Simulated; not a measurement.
Consider GaIr.

Input file:

```
crystal:
  lattice:
    - [3.004, 0.0, 0.0]
    - [0.0, 3.004, 0.0]
    - [0.0, 0.0, 3.004]
  atoms:
    - { symbol: Ir, position: [0.5, 0.5, 0.5] }
    - { symbol: Ga, position: [0.0, 0.0, 0.0] }
hamiltonian:
  xc: pbesol
  pseudopotentials: { kind: paw }
kpoints:
  mp_grid: { grid: [9, 9, 9] }
  band_path:
    path:
      - [[0.0, 0.0, 0.0], [0.0, 0.5, 0.0], [0.5, 0.5, 0.0], [0.0, 0.0, 0.0], [0.5, 0.5, 0.5], [0.0, 0.5, 0.0]]
      - [[0.5, 0.5, 0.0], [0.5, 0.5, 0.5]]
    npoints: 14
scf:
  occupations: { method: fermi_dirac, width: 0.05 }
  n_extra_bands: 6
output:
  forces: true
  stress: true
  eigenvalues: true
  fatbands: true
  write_density: true
  write_potential: true
  elf: true
  volumetric_format: npy
```

Command:

```sh
dft run input.yaml --threads 2 --pin off --max-ram 5632MiB --backend cpu --events-out ev --progress --plain --runs-dir out
```

Below, planes, directions and counts refer to the conventional cell (a = 3.00 Å, b = 3.00 Å, c = 3.00 Å, α = 90.00°, β = 90.00°, γ = 90.00°).

Space group Pm-3m; computed pressure about 4 GPa in this cell.

The calculation used Kohn-Sham DFT of a periodic cell, PBEsol, built-in PAW.

Question: Predict the valence pseudo-density and electron localisation function between the atoms.

Answer: Ga–Ir (2.60 Å): the density is about 0.41 e/Å³ at the midpoint; the ELF is about 0.35 at the midpoint.

Question: Does the calculation give a band gap?

Answer: It is metallic or semimetallic at this level of theory: no gap opens.

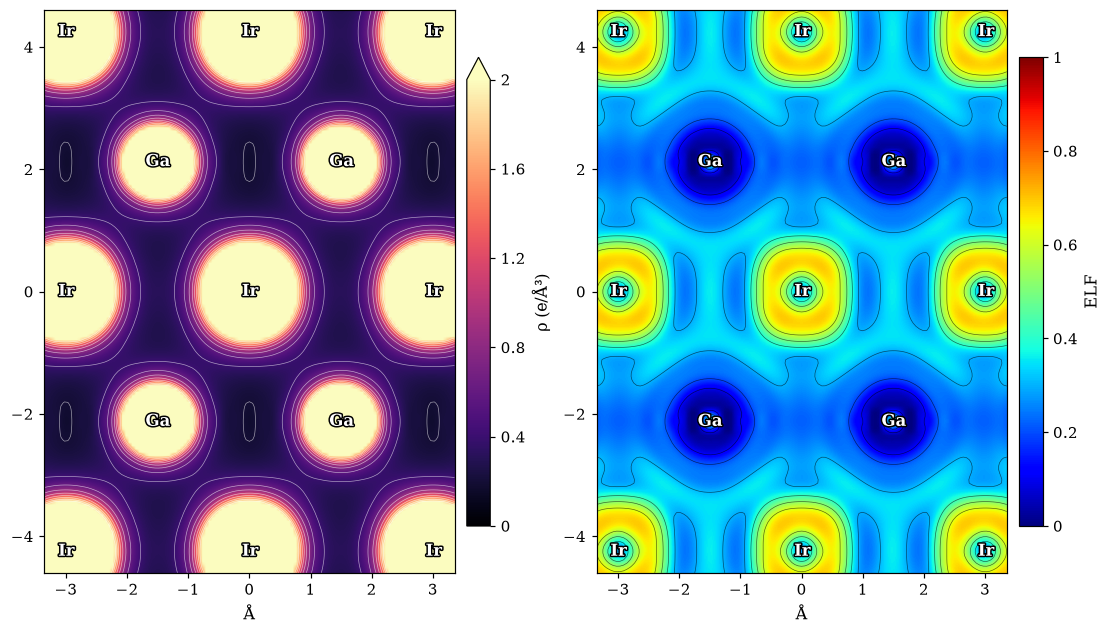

Computed valence pseudo-density and electron localisation function on the (101̄) plane of the conventional cell, in this order. 

The density is the valence pseudo-density of a PAW calculation; it isn't the true density close to the nuclei.

The PBEsol band structure behind this (2 atoms in its input) needed 1.5 s (wall time) on 2 threads of Arm Neoverse V2, with a peak memory of 0.31 GiB. The host was shared, and the program was a development build.
